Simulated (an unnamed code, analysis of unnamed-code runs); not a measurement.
# monolayer BiS2 with V_Bi

Question: what does V_Bi cost in monolayer BiS2, which spin state does it take, and where do its states lie against the vacuum level? Model: a cell of 36 host atoms with 1 Bi taken out, with vacuum above and below.

Main program and level: unnamed code; plane-wave PAW DFT, PBEsol; supercells relaxed in a periodic cell with vacuum, the primitive cell and the final single points with the Coulomb interaction cut along the normal.

### Step 1. The structure

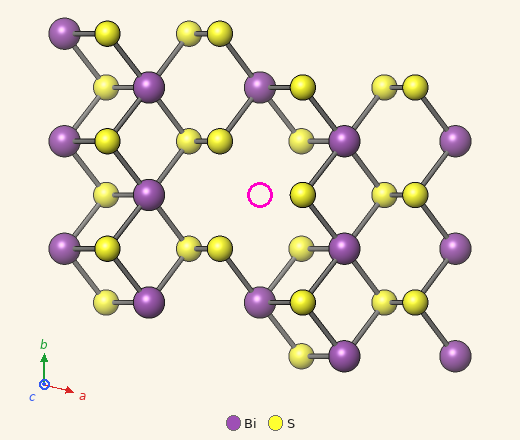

Start, viewed from above; bismuth purple, sulfur yellow. A ring marks the centre wherever it is empty. Some periodic images of atoms are drawn too.

The cell holds 35 atoms: 11 Bi and 24 S. Cell: a = 15.205 Å, b = 12.099 Å, c = 33.000 Å, α = 90.0°, β = 90.0°, γ = 105.4°. It derives from BiS2 (BiS2 monolayer (from C2/m)), repeated 2×3×1. Vacuum lies along c. Nearest the centre at fractional (0.486, 0.329, 0.486): S26 at 2.57 Å, S22 at 2.77 Å, S28 at 2.77 Å, S5 at 2.85 Å, S11 at 2.85 Å, S3 at 3.37 Å, S9 at 3.37 Å, Bi19 at 3.86 Å.

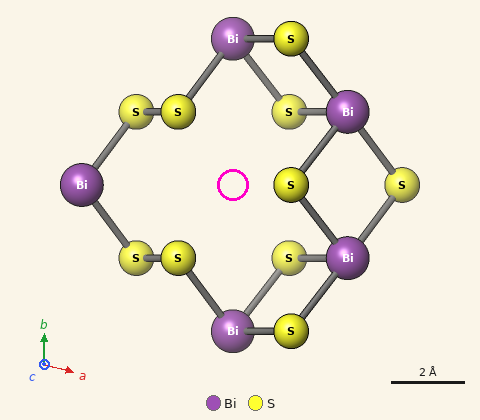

The atoms within 5 Å of the centre. A ring marks the centre wherever it is empty.

Coordinates:

```xyz
35
Lattice="15.2024 -0.2882 0.0000 -2.9876 11.7246 0.0000 0.0000 0.0000 33.0000" Properties=species:S:1:pos:R:3
Bi    2.3651    2.6836   16.9530
S     1.3538    0.3450   18.0514
S     4.3203    1.1009   15.6222
S     0.8071    2.2866   14.9486
S     5.4418    1.3866   17.3778
Bi    5.4053    7.6203   16.0470
Bi    1.3692    6.5918   16.9530
S     0.3579    4.2532   18.0514
S     3.3244    5.0091   15.6222
S    -0.1887    6.1948   14.9486
S     4.4460    5.2948   17.3778
Bi    4.4095   11.5285   16.0470
Bi    0.3734   10.5000   16.9530
S    -0.6379    8.1614   18.0514
S     2.3286    8.9173   15.6222
S    -1.1846   10.1031   14.9486
S     3.4501    9.2031   17.3778
Bi   14.0024    3.5680   16.0470
Bi    9.9663    2.5395   16.9530
S     8.9550    0.2008   18.0514
S    11.9215    0.9567   15.6222
S     8.4083    2.1425   14.9486
S    13.0430    1.2425   17.3778
Bi   13.0065    7.4762   16.0470
Bi    8.9704    6.4477   16.9530
S     7.9591    4.1091   18.0514
S    10.9256    4.8649   15.6222
S     7.4125    6.0507   14.9486
S    12.0472    5.1507   17.3778
Bi   12.0107   11.3844   16.0470
Bi    7.9746   10.3559   16.9530
S     6.9633    8.0173   18.0514
S     9.9298    8.7732   15.6222
S     6.4166    9.9589   14.9486
S    11.0513    9.0589   17.3778
```

The cell's shortest repeat is 12.1 Å.

### Step 2. The perfect sheet

One layer is cut from the bulk crystal and relaxed, atoms and in-plane cell, with the Coulomb interaction cut along the normal so that the layer doesn't feel its images.

Contents of cell/input.yaml:

```yaml
crystal:
  lattice:
    - [8.189073, 0.0, 0.0]
    - [-0.998575, 3.918884, 0.0]
    - [0.0, 0.0, 26.889766]
  atoms:
    - { symbol: Bi, position: [1.0, 1.0, 0.4658301] }
    - { symbol: Bi, position: [0.3743073, 0.6871536, 0.5341699] }
    - { symbol: S, position: [0.1408434, 0.0704217, 0.5537336] }
    - { symbol: S, position: [0.5709513, 0.2854757, 0.4824819] }
    - { symbol: S, position: [0.2334639, 0.6167319, 0.4462664] }
    - { symbol: S, position: [0.8033559, 0.401678, 0.5175181] }
  periodic: [true, true, false]
basis:
  ecutwfc: 420
  xc_grid: 2
hamiltonian:
  xc: pbesol
kpoints:
  mp_grid: { grid: [9, 9, 1] }
scf:
  occupations: { method: fermi_dirac, width: 0.02 }
  max_iter: 60
relax:
  f_tol: 0.005
  max_steps: 60
  cell: {}
output:
  forces: true
checkpoint:
  write: "../cell.run"
  compress: false
  write_wavefunctions: false
  write_every: 100000
```

On the command line:

```sh
dft run input.yaml --threads 4 --pin off --max-ram 10362MiB --backend cpu --events-out ev --progress --plain --runs-dir out
```

Numbers of over 12 decimals in the logs are rounded to 6 here.

What it wrote:

```text
[... repeated set-up lines and file paths are left out, and long positions are rounded to six places ...]
Warning: crystal.periodic: the lattice vector that does not repeat stood 0.000° off the slab's normal, 26.890 Å along it as the deck builds it. [...]
crystal.periodic: the lattice vector that does not repeat stood 0.000° off the slab's normal, 26.890 Å along it as the deck builds it. [...]
Engine: dft, x86_64-unknown-linux-gnu
Pseudopotentials: kind: paw
Pseudopotential: Bi, paw, valence charge 15, recommended cutoff 420 eV (normal), Bi.paw
Pseudopotential: S, paw, valence charge 6, recommended cutoff 420 eV (normal), S.paw
Functional definition: PBEsol
  exchange = pbesol_x
  correlation = pbesol_c
Crystal: 6 atoms, lattice volume = 949.267 Å³
Basis set: ecut = 420 eV, 18611 PW (Γ), exchange–correlation on 120×60×400 points (8 copies of the dense FFT grid, shifted against one another)
Bands: 33, of which v1, the nominal top of the filled ones, is band 27 counted from 1 (26 counted from 0)
Symmetry: 4 space group operations
Space group: C2/m (ITA 12), of the structure as read, at distance tolerance 9.8e-5 Å
k-points: 25 of 81
Non-local potential: Bi, projectors of the file, l = 0: 2, l = 1: 2, l = 2: 2, l = 3: 2
Non-local potential: S, projectors of the file, l = 0: 2, l = 1: 2, l = 2: 2
PAW form: soft (Blöchl's): semilocal exchange-correlation on the pseudo side does not see the compensation charge
PAW frozen core: Bi, regenerated for the run's functional, and the local potential with it (the file was generated under x = pbe(κ = 0.804, μ = 0.219515), c = pbe(β = 0.066725))
PAW frozen core: S, regenerated for the run's functional, and the local potential with it (the file was generated under x = pbe(κ = 0.804, μ = 0.219515), c = pbe(β = 0.066725))
PAW one-centre angular grid: Bi, 590 points (default); XC on 64 Gauss nodes
PAW one-centre angular grid: S, 110 points (default); XC on 64 Gauss nodes
Initial density: superposition of atomic densities (neutral atoms: chi_scale 0, normalization atom), corrected by the library's trained network
Initial wavefunctions: pseudopotential atomic-orbital guess
Functional: x = pbesol(κ = 0.804, μ = 0.123457), c = pbesol(β = 0.046)
SCF iter   1: F=—  HF=-28024.602804 eV  |F-HF|=—  |Δ(HF+E_count)|=         —  Δρ=2.16e-3  dr2=1.02e-1  ethr=1.77e-3  ⟨swp⟩=15.8  Hψ=5722  notcnv=0
preconditioner: auto → Resta (q_TF=auto, 1.692 Å⁻¹)  ε∞=1.7  [insulator: Δε(μ)=0.796 eV  Ē_g=8.348 eV  σ=0.020 eV  W_gap=1.00  n_scr=74 (ndim 8)  ℏωp=7.0 eV  f_vac=0.788  D(μ)=0.00/eV (n_scr^D=0)  ε∞_Penn≈1.7  vacuum switching on, ρ_ref=5.1e-3 e/Å³]
[...]
relax step  11: F+E_penalty+E_count = -28024.95712202 eV  Δ(F+E_penalty+E_count) = +1.288e-3 eV  max|allowed force component| = 2.579e-3 eV/Å  Δτ_max = 0.0000 Å  P = -0.004 N/m  Ω = 874.477 Å³  fix = [c, alpha, beta]  reactions: c -0.000 N/m; beta -0.000 N/m/rad  stress off target by 8.54e-3 N/m on what of the cell is left free  SCF on the basis re-selected at this cell (its energy is not comparable with the rows above)  (7 SCF iters)
basis re-selected at this cell: Δ(F+E_penalty+E_count) = +1.288e-3 eV, ΔP = -0.001 N/m vs the last step (what re-selecting the basis moved, of the pressure what is left beyond the Pulay correction that the steps carried, after the strain that the cell walked [...]
SCF converged after 7 iterations
Free energy (F): -28024.957122 eV
Harris-Foulkes:  -28024.957122 eV  (|F-HF|=5.82e-11)
Internal energy: -28024.957122 eV  (E = F + TS)
E sigma→0 (E₀):  -28024.957122 eV
Fermi energy:    -5.032371 eV
--- Per-component energies (eV) ---
  E_band       = -946.218097
  E_kinetic    = 1026.709359
  E_local      = -58886.835213  (includes V_loc(G=0)·N_el)
  E_nonlocal   = 1244.515092
  E_hartree    = 28449.989021
  E_xc         = -683.724999
  E_vxc        = -635.511840  (∫ρ·V_xc dr)
  E_paw        = -23355.639016  (= ΣΔE_a)
  E_vpaw       = -595.072697  (= ΣTr[D̂ρ^β])
  E_aug_tail   = -0.000912  (compensation charges beyond the density's cutoff)
  E_ewald      = 24179.602244
  E_core_change = 0.427302  (= ΣΔE_core)
  E_smearing   = -0.000000  (= −TS)
  E_closure    = 0.000000  (closes the sum)
  Σ components = -28024.957122   (vs F -28024.957122, Δ=0.00e0)
--- Forces (eV/Å), atoms counted from 1 ---
  atom   1  Bi    -0.00125806    -0.00032057     0.00175859
  atom   2  Bi     0.00125806     0.00032057    -0.00175859
  atom   3  S     -0.00098965    -0.00025217     0.00071667
  atom   4  S      0.00118019     0.00030073     0.00257925
  atom   5  S      0.00098965     0.00025217    -0.00071667
  atom   6  S     -0.00118019    -0.00030073    -0.00257925
  max |Σ_I F_I| component: 8.67e-19 eV/Å
--- 2D stress c σ (N/m, compression-positive) ---
       -0.008032      -0.002003       0.000000
       -0.002003      -0.000681       0.000000
        0.000000       0.000000      -0.000000
  P = ½ c Tr σ = -0.0044 N/m
--- Relaxed structure (10 steps of the walk, 10 accepted, 1 SCFs on fresh bases) ---
  F+E_penalty+E_count = -28024.95712202 eV   max|allowed force component| = 2.579e-3 eV/Å   (the final SCF, on the basis selected at the relaxed cell)
  cell:  # Å, volume = 874.4769 Å³
    - [7.601205, -0.144111, 0]
    - [-0.995855, 3.908208, 0]
    - [0, 0, 29.579536]
  atoms:
    - { symbol: Bi, position: [0.971254, 0.985627, 0.439218] }
    - { symbol: Bi, position: [0.403053, 0.701527, 0.469849] }
    - { symbol: S, position: [0.190584, 0.095292, 0.506980] }
    - { symbol: S, position: [0.608207, 0.304103, 0.424859] }
    - { symbol: S, position: [0.183723, 0.591861, 0.402086] }
    - { symbol: S, position: [0.766101, 0.383050, 0.484208] }
```

It took 86 s on 4 threads of Intel Xeon 6975P-C (Granite Rapids), shared host; peak memory 1.7 GiB.

The in-plane vectors went from 8.189 and 4.044 Å, as in the bulk, to 7.603 and 4.033 Å; the layer is 3.10 Å thick between its outer atoms.

### Step 3. Does the sheet stay flat and symmetric?

The defect-free supercell is relaxed from atoms displaced by 0.08 Å at random. A buckling or a charge-density wave of the sheet itself would otherwise be counted to the defect.

Contents of pristine.relax/input.yaml:

```yaml
crystal:
  lattice:
    - [15.2024095736, -0.2882211005, 0.0]
    - [-2.9875636694, 11.7246243129, 0.0]
    - [0.0, 0.0, 15.0]
  atoms:
    - { symbol: Bi, position: [0.4856269935, 0.3285423312, 0.4697983291] }
    - { symbol: Bi, position: [0.2015266399, 0.2338422133, 0.5302016709] }
    - { symbol: S, position: [0.0952921641, 0.0317640547, 0.6034241994] }
    - { symbol: S, position: [0.3041033319, 0.1013677773, 0.4414824873] }
[... 26 atom lines left out ...]
    - { symbol: Bi, position: [0.9856269935, 0.9952089978, 0.4697983291] }
    - { symbol: Bi, position: [0.7015266399, 0.90050888, 0.5302016709] }
    - { symbol: S, position: [0.5952921641, 0.6984307214, 0.6034241994] }
    - { symbol: S, position: [0.8041033319, 0.768034444, 0.4414824873] }
    - { symbol: S, position: [0.5918614693, 0.8639538231, 0.3965758006] }
    - { symbol: S, position: [0.8830503015, 0.7943501005, 0.5585175127] }
basis:
  ecutwfc: 420
  xc_grid: 2
hamiltonian:
  xc: pbesol
kpoints:
  mp_grid: { grid: [2, 1, 1] }
scf:
  occupations: { method: fermi_dirac, width: 0.01 }
  max_iter: 60
output:
  forces: true
relax:
  f_tol: 0.015
  max_steps: 100
  random_displacement: { amplitude: 0.08, seed: 9161 }
```

What it wrote:

```text
[...]
Crystal: 36 atoms, lattice volume = 2660.722 Å³
Basis set: ecut = 420 eV, 52059 PW (Γ), exchange–correlation on 216×162×216 points (8 copies of the dense FFT grid, shifted against one another)
Bands: 198, of which v1, the nominal top of the filled ones, is band 162 counted from 1 (161 counted from 0)
Symmetry: 1 space group operations
k-points: 2
[...]
SCF iter   1: F=—  HF=-168148.905760 eV  |F-HF|=—  |Δ(HF+E_count)|=         —  Δρ=2.80e-3  dr2=4.16e-1  ethr=1.77e-3  ⟨swp⟩=9.0  Hψ=1875  notcnv=0  defer=1
[...]
SCF iter   8: F=-168148.818680 eV  HF=-168148.818679 eV  |F-HF|=1.10e-6  |Δ(HF+E_count)|=   5.14e-6  Δρ=6.94e-6  dr2=2.46e-6  ethr=1.74e-9  ⟨swp⟩=4.0  Hψ=1316  notcnv=0
SCF 1 converged in 8 iterations: F = -168148.818680 eV  dr2 = 2.46e-6
[...]
- { symbol: Bi, position: [0.486859, 0.663220, 0.469486] }
    - { symbol: Bi, position: [0.201527, 0.567576, 0.531746] }
    - { symbol: S, position: [0.095233, 0.365315, 0.605223] }
    - { symbol: S, position: [0.303325, 0.435390, 0.442407] }
    - { symbol: S, position: [0.092888, 0.531109, 0.397856] }
    - { symbol: S, position: [0.384937, 0.462131, 0.557719] }
    - { symbol: Bi, position: [0.486621, 0.996545, 0.469421] }
    - { symbol: Bi, position: [0.201459, 0.900940, 0.532005] }
[...]
- { symbol: Bi, position: [0.986355, 0.329469, 0.471450] }
    - { symbol: Bi, position: [0.701125, 0.234550, 0.531963] }
[...]
- { symbol: Bi, position: [0.986558, 0.662814, 0.471052] }
    - { symbol: Bi, position: [0.701255, 0.568203, 0.531372] }
[...]
- { symbol: Bi, position: [0.986642, 0.996221, 0.470643] }
    - { symbol: Bi, position: [0.701029, 0.901605, 0.531654] }
    - { symbol: S, position: [0.594241, 0.699107, 0.604183] }
    - { symbol: S, position: [0.803803, 0.769450, 0.443505] }
    - { symbol: S, position: [0.593709, 0.865631, 0.396889] }
    - { symbol: S, position: [0.884596, 0.795676, 0.559357] }
[key lines of the parts left out:]
SCF converged after 3 iterations
Free energy (F): -168149.597649 eV
Fermi energy:    -0.699114 eV
```

It took 40 s on 4 threads; peak memory 5.2 GiB; 2.5 min of CPU time.

At a 2×1×1 Γ-centred mesh the symmetric supercell lies within 5 meV an atom of the primitive cell's dense mesh.

It ends 0.004 eV below the symmetric cell, so the symmetric sheet is kept as the host.

### Step 4. Band edges against the vacuum level

With the interaction cut along the normal, the potential far from the sheet is the zero of energy, so band edges and defect states of different cells share one scale, as long as a cell has no dipole along the normal.

Contents of host/input.yaml:

```yaml
crystal:
  lattice:
    - [7.6012047868, -0.1441105503, 0.0]
    - [-0.9958545565, 3.9082081043, 0.0]
    - [0.0, 0.0, 33.0]
  atoms:
    - { symbol: Bi, position: [0.9712539869, 0.9856269935, 0.4862719678] }
    - { symbol: Bi, position: [0.4030532797, 0.7015266399, 0.5137280322] }
    - { symbol: S, position: [0.1905843282, 0.0952921641, 0.5470109997] }
    - { symbol: S, position: [0.6082066637, 0.3041033319, 0.4734011306] }
    - { symbol: S, position: [0.1837229385, 0.5918614693, 0.4529890003] }
    - { symbol: S, position: [0.766100603, 0.3830503015, 0.5265988694] }
  periodic: [true, true, false]
basis:
  ecutwfc: 420
  xc_grid: 2
hamiltonian:
  xc: pbesol
kpoints:
  mp_grid: { grid: [4, 3, 1] }
  band_path: { path: [VBM, CBM], npoints: 1 }
scf:
  occupations: { method: fixed }
  max_iter: 60
output:
  forces: true
  eigenvalues: true
  write_potential: true
  volumetric_format: npy
```

What it wrote:

```text
[...]
Warning: crystal.symmetry: narrowed to the stabiliser of the k-point mesh — unitary ops 4 → 2; [...]
[...]
Crystal: 6 atoms, lattice volume = 975.598 Å³
Basis set: ecut = 420 eV, 19113 PW (Γ), exchange–correlation on 108×54×450 points (8 copies of the dense FFT grid, shifted against one another)
Bands: 33, of which v1, the nominal top of the filled ones, is band 27 counted from 1 (26 counted from 0)
Symmetry: 2 space group operations
k-points: 7 of 12
[...]
SCF iter   1: F=—  HF=-28024.944572 eV  |F-HF|=—  |Δ(HF+E_count)|=         —  Δρ=1.87e-3  dr2=6.91e-2  ethr=1.77e-3  ⟨swp⟩=8.0  Hψ=1204  notcnv=0  defer=27
[...]
SCF iter   8: F=-28024.932294 eV  HF=-28024.932294 eV  |F-HF|=5.12e-8  |Δ(HF+E_count)|=   4.11e-7  Δρ=1.16e-6  dr2=1.49e-8  ethr=1.85e-10  ⟨swp⟩=31.3  Hψ=3041  notcnv=0
SCF 1 converged in 8 iterations: F = -28024.932294 eV  dr2 = 1.49e-8
[...]
NSCF: frozen V_eff on 20 k-points
[...]
SCF converged after 8 iterations
Free energy (F): -28024.932294 eV
[...]
Internal energy: -28024.932294 eV  (E = F + TS)
E sigma→0 (E₀):  -28024.932294 eV
Fermi energy:    -5.704014 eV
[...]
--- Forces (eV/Å), atoms counted from 1 ---
  atom   1  Bi     0.03905087     0.01007098     0.02571847
  atom   2  Bi    -0.03905087    -0.01007098    -0.02571847
  atom   3  S     -0.00794441    -0.00188570    -0.00610473
  atom   4  S     -0.02406739    -0.00644341     0.00482961
  atom   5  S      0.00794441     0.00188570     0.00610473
  atom   6  S      0.02406739     0.00644341    -0.00482961
  max |Σ_I F_I| component: 8.67e-19 eV/Å
--- Band table (eV; the first three rows and the last of 7) ---
[...]
[... further k-points left out ...]
```

Run time: 14 s. Hardware: 4 threads; peak memory 1.4 GiB.

The band edges were searched for over the zone, on the density of this mesh. The valence top lies 5.70 eV and the conduction bottom 4.34 eV below the vacuum level: a gap of 1.36 eV.

(Continued in part 2 of 3.)

[Logs are printed without paths, hosts, clocks, repeated set-up lines and the standing remarks that a program may print on its own settings, such as how far it seeks lower states.]

[Hosts, paths, dates, database ids (printed as entryN), source tags and the programs' standing remarks are cut or masked in the printed files.]

[Maps of the electrostatic potential energy from the unnamed code leave out the sawtooth potential of an applied field or a dipole correction, so their vacuum need not be flat.]
